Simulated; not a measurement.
# Be_i (7-fold void) in Be3N2 (P6_3/mmc), charge 0, part 2 of 2

How does the lattice of Be3N2 (P6_3/mmc) respond to Be_i (7-fold void) at charge 0, and which states lie at the filling edge? The model is a cell of 120 host atoms with 1 Be put in.

Plane-wave PAW DFT, PBEsol; relaxation and single points of a defect supercell.

So far: Starting point; Geometry, PBEsol.

## Step 3: Levels and charges at this geometry

Level of this step: plane-wave PAW DFT, PBEsol; single point of a neutral defect supercell on the structure relaxed with PBEsol.

The relaxed structure is kept and the sampling changed to a 2×2×2 shifted mesh. This run also reports how far each state near the gap is spread.

The sampling is now a 2×2×2 shifted mesh.

Input file q0.point/input.yaml:

```yaml
crystal:
  checkpoint: "../q0.relax.run"
  host: checkpoint
basis:
  ecutwfc: 420
  xc_grid: 2
hamiltonian:
  xc: pbesol
kpoints:
  mp_grid: { grid: [2, 2, 2], shift: [0.5, 0.5, 0.5] }
scf:
  occupations: { method: fermi_dirac, width: 0.01 }
  max_iter: 80
output:
  forces: true
  eigenvalues: true
  charged_corrections:
    epsilon: [4.54, 4.54, 5.47]
    static_epsilon: [11.71, 11.71, 32.82]
    defect_position: [0.5, 0.666667, 0.09025]
  eigenstates: { localisation: true }
  populations: true
  band_densities: [{ bands: [v1, v1] }, { bands: [c1, c1] }]
  write_density: true
  write_potential: true
  volumetric_format: npy
checkpoint:
  read: "../q0.relax.run"
  write: "../q0.point.run"
  compress: false
  write_wavefunctions: false
  write_every: 100000
```

The run is started by

```
$ dft run input.yaml --threads 4 --pin off --max-ram 7536MiB --backend cpu --events-out ev --progress --plain --runs-dir out
```

Numbers of over 12 decimals in the logs are rounded to 6 here.

Log:

```text
[...]
crystal.checkpoint: the structure is that of <dir>, a `relax` run, at its step 20: its result, under pbesol at a charge of 0 e; 121 atoms read, 0 with a starting moment; crystal.structure_sha256 for this input is
[...]
Crystal: 121 atoms, lattice volume = 812.349 Å³
Basis set: ecut = 420 eV, 15933 PW (Γ), exchange–correlation on 144×144×144 points (8 copies of the dense FFT grid, shifted against one another)
Bands: 314, of which v1, the nominal top of the filled ones, is band 193 counted from 1 (192 counted from 0)
Symmetry: 1 space group operations
[...]
k-points: 4 of 8 (time reversal used)
[...]
iter 1 solved again at ethr=8.57e-7 eV; its pass at ethr=3.10e-3 eV (dr2=3.31e-3 eV) is discarded
[...]
SCF iter   6: F=-24892.642071 eV  HF=-24892.642071 eV  |F-HF|=2.03e-9  |Δ(HF+E_count)|=   8.12e-9  Δρ=4.86e-7  dr2=2.77e-9  ethr=1.02e-11  ⟨swp⟩=22.5  Hψ=9622  notcnv=0
SCF 1 converged in 6 iterations: F = -24892.642071 eV  dr2 = 2.77e-9
[...]
SCF converged after 6 iterations
Free energy (F): -24892.642071 eV
[...]
Internal energy: -24892.642071 eV  (E = F + TS)
E sigma→0 (E₀):  -24892.642071 eV
Fermi energy:    10.944190 eV
[...]
--- Forces (eV/Å), atoms counted from 1 ---
  atom   1  Be    -0.01364567    -0.02413510     0.00419105
  atom   2  Be     0.01339611    -0.02335346     0.00476241
  [... 30 atoms left out ...]
  atom  33  Be     0.00049085    -0.05482289    -0.02567650
  [... 17 atoms left out ...]
  atom  51  N      0.01909386    -0.00526778     0.02226774
  [... 5 atoms left out ...]
  atom  57  N     -0.00048511     0.03061695    -0.04409354
  [... 33 atoms left out ...]
  atom  91  Be    -0.06394144     0.03087037    -0.02294459
  atom  92  Be     0.06372423     0.03020406    -0.02304546
  [... 4 atoms left out ...]
  atom  97  Be     0.00110727     0.01014866    -0.02131511
  [... 11 atoms left out ...]
  atom 109  N     -0.01980851    -0.00580952     0.02236793
  atom 110  N     -0.00041794    -0.02727918     0.04414576
  [... 4 atoms left out ...]
  atom 115  N      0.02259971    -0.01347168    -0.02884370
  [... 5 atoms left out ...]
  atom 121  Be    -0.00050905    -0.01476646     0.04189226
  max |Σ_I F_I| component: 6.91e-6 eV/Å
--- Band table (eV) ---
[...]
[... further k-points left out ...]
--- Löwdin populations: 121 sites ---
  site symbol       q [e]
     0     Be      0.5211
     1     Be      0.5211
  [... 30 atoms left out ...]
    32     Be      0.5834
  [... 17 atoms left out ...]
    50      N      6.8046
  [... 5 atoms left out ...]
    56      N      6.8245
  [... 33 atoms left out ...]
    90     Be      0.5834
    91     Be      0.5835
  [... 4 atoms left out ...]
    96     Be      0.5289
  [... 11 atoms left out ...]
   108      N      6.8046
   109      N      6.8042
  [... 4 atoms left out ...]
   114      N      6.8246
  [... 5 atoms left out ...]
   120     Be      0.7128
  spilling = 0.051987 (of n_electrons = 386.000000)
--- Band densities, each state counted as filled ---
  window                                       electrons  max residual (eV)  cut levels
  bands: [v1, v1]                               2.000000            8.2e-10           0
  bands: [c1, c1]                               2.000000             2.8e-5           0
```

It took 1.9 min on 4 threads of Arm Neoverse V1, shared host; peak memory 4.7 GiB; 7.4 min of CPU time.

Reading the cycles: dr2 is the Hartree energy of the density residual (eV), the measure of convergence; HF is the Harris–Foulkes estimate of the energy, which meets the free energy F at convergence.

Under PBEsol at a 2×2×2 shifted mesh the largest force component on this structure is 0.06 eV/Å.

States next to the filling edge at the first k-point, on the run's own zero (eigenstates.tsv). The participation number counts the atoms that a state is spread over, of 121; bands count from 0.

```csv
spin,band,energy (eV),occupation,participation,largest share on,share
both,187,7.362,2.00,55.3,N55,0.04
both,188,7.444,2.00,54.3,N28,0.05
both,189,7.501,2.00,55.1,N60,0.03
both,190,7.524,2.00,49.6,N118,0.06
both,191,7.794,2.00,54.5,N118,0.04
both,192,9.957,2.00,13.4,Be121,0.17
both,193,12.340,0.00,97.7,Be94,0.02
both,194,12.412,0.00,89.0,Be94,0.02
both,195,12.631,0.00,83.6,Be17,0.03
both,196,12.993,0.00,95.6,Be78,0.02
both,197,13.037,0.00,93.7,Be94,0.02
```

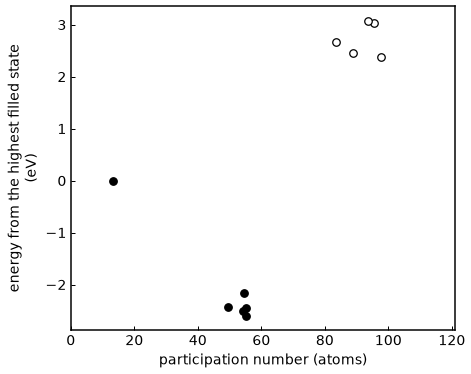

States next to the filling edge at the first k-point: energy against spread. Filled marks are occupied, open marks empty.

Under PBEsol at the first k-point of a 2×2×2 shifted mesh, the highest filled state is spread over 13 of 121 atoms, and the lowest empty one, 2.38 eV above it, is spread over 98 of 121 atoms.

Löwdin populations of the atoms near the centre, and their excess over far atoms of the same element, which can also hold differences between inequivalent host sites (the log counts sites from 0):

```csv
atom,distance from the centre (Å),electrons,excess
Be91,1.26,0.583,0.064
Be92,1.27,0.583,0.064
Be33,1.27,0.583,0.063
Be121,1.31,0.713,0.193
Be97,1.76,0.529,0.009
N51,1.98,6.805,-0.028
N110,1.99,6.804,-0.028
N109,1.99,6.805,-0.028
```

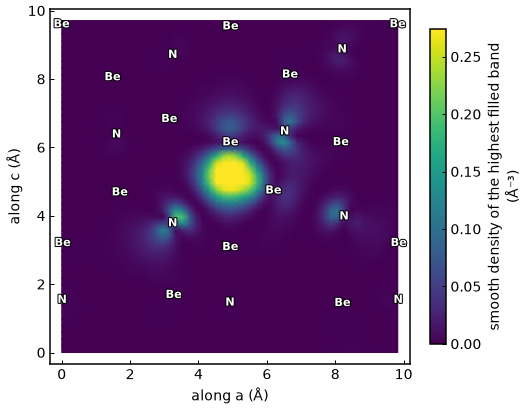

Smooth density of the highest filled band in the ac plane at fractional y = 0.667, through the centre, with atoms of Be and N within 0.45 Å of it.

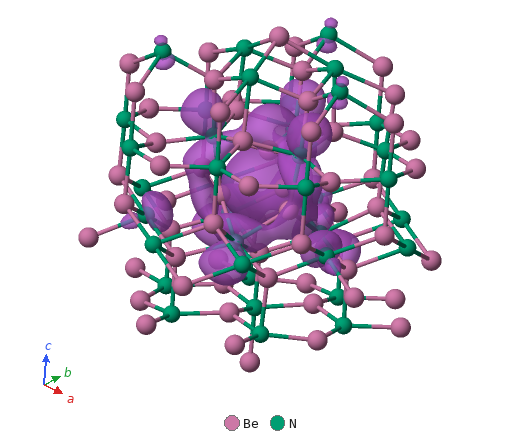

Surface of smooth density of the highest filled band = 0.012 Å⁻³, which holds about 70 % of the integral of its size. Atoms within 5.5 Å of the centre are drawn.

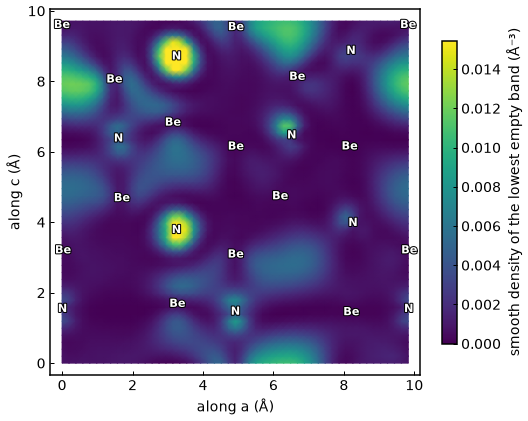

Smooth density of the lowest empty band in the ac plane at fractional y = 0.667, through the centre, with atoms of Be and N within 0.45 Å of it.

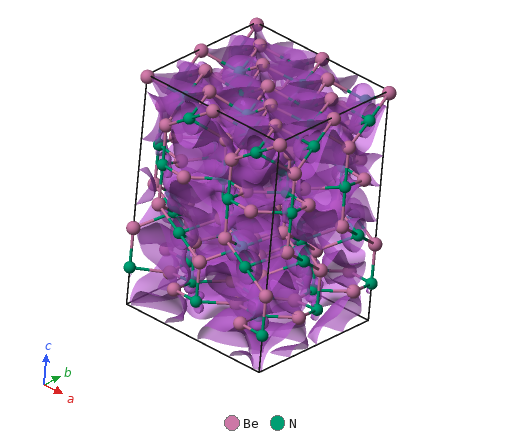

Surface of smooth density of the lowest empty band = 0.0027 Å⁻³, which holds about 70 % of the integral of its size.

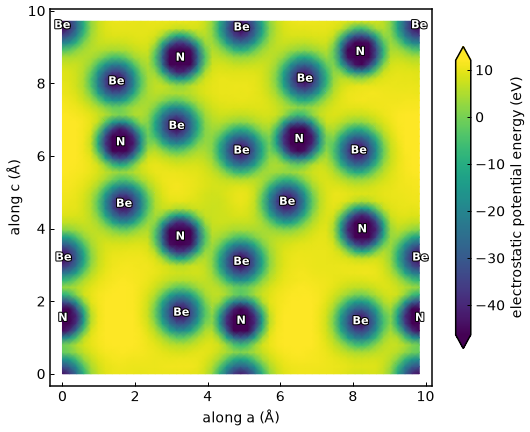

Electrostatic potential energy in the ac plane at fractional y = 0.667, through the centre, with atoms of Be and N within 0.45 Å of it. With pseudopotentials it is smooth inside the atoms' cores, unlike the true potential.

## Step 4: What came out

```yaml
charge: 0
total_moment: none, the run has no spin polarisation
energy_gained_in_the_first_finished_relaxation_of_this_state_as_set_up: 10.10 eV, from the start as set up
largest_displacement_from_the_places_given_at_the_start: 1.30 Å
neighbours_of_be121: N 1.63, N 1.63, N 1.63, Be 1.89, Be 1.89, Be 1.89, Be 1.91, Be 1.91, Be 1.91 Å
highest_filled_state_at_the_first_k_point: spread over 13 of 121 atoms
lowest_empty_state_at_the_first_k_point: 2.38 eV above it, spread over 98 of 121 atoms
```

**Reading.** At charge 0 the cell relaxes by 10.10 eV from its start (a figure that depends in part on that start) in its first finished relaxation; after the last one (PBEsol) atoms stand up to 1.30 Å from the places given at the start; at the first k-point the highest filled state is spread over 13 of 121 atoms and the lowest empty one lies 2.38 eV above it. The energy fell by 10.100 eV from the randomly displaced start; against the sites as typed, Be121 ends farthest off, by 1.30 Å, once the mean shift is taken out. Be121 ends 1.31 Å from where it was put, so the defect's name tells the start alone. Keep in mind: PBEsol makes the gap too small and tends to spread out bound carriers.

[Logs are printed without paths, hosts, clocks, repeated set-up lines and the standing remarks that a program may print on its own settings, such as how far it seeks lower states.]

[Hosts, paths, dates, database ids (printed as entryN), source tags and the programs' standing remarks are cut or masked in the printed files.]

[A defect's name tells the site on which it was built; relaxed atoms can leave that site.]

[For some hosts the program warned that the k-mesh of the response run may be too coarse for force constants and the static dielectric constant; such warnings are not shown here.]
